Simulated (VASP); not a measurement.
# ZrN: density of states

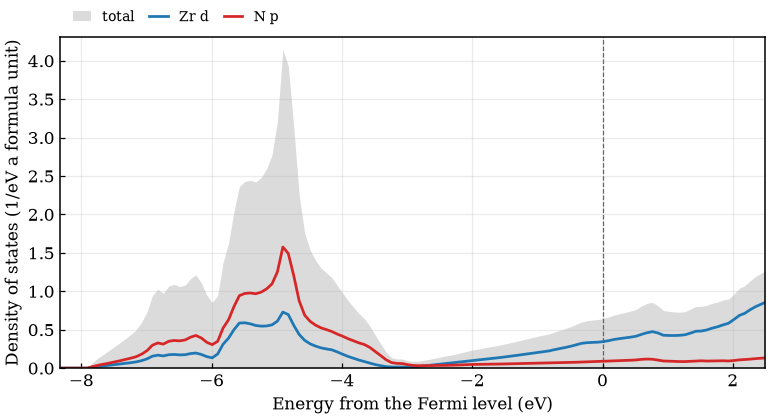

ZrN in the cubic space group Fm3̄m, a = 4.521 Å. Calculated in VASP with the PBEsol-D3(BJ) functional (13 × 13 × 13 k-points). The cell was relaxed with PBEsol-D3(BJ). Zero is the Fermi level.

The density of states at the Fermi level is 0.64 per eV and formula unit; within 0.3 eV of it the states are mostly Zr d (about 55 %), then N p (15 %). Free of electron–phonon enhancement, the electronic heat capacity that goes with it has γ = 1.5 mJ/(mol K²). From about −7.8 eV up to zero the filled states follow one another without a break and hold 7 electrons a formula unit; taken together they are a mix of N p (35 %) and Zr d (25 %). The uppermost eV alone is mainly Zr d (about 50 %). The run's other 10 electrons a formula unit lie deeper. Shares are parts of the total, and like the curves by orbital they count only what lies inside spheres round the atoms.

The run (VASP, SCF and DOS, PBEsol+D3(BJ), ZrN, 2 atoms, k-mesh 13×13×13, cutoff 520 eV) took 30 s on 2 MPI ranks of AMD EPYC 7R43 (Zen 3), shared host.
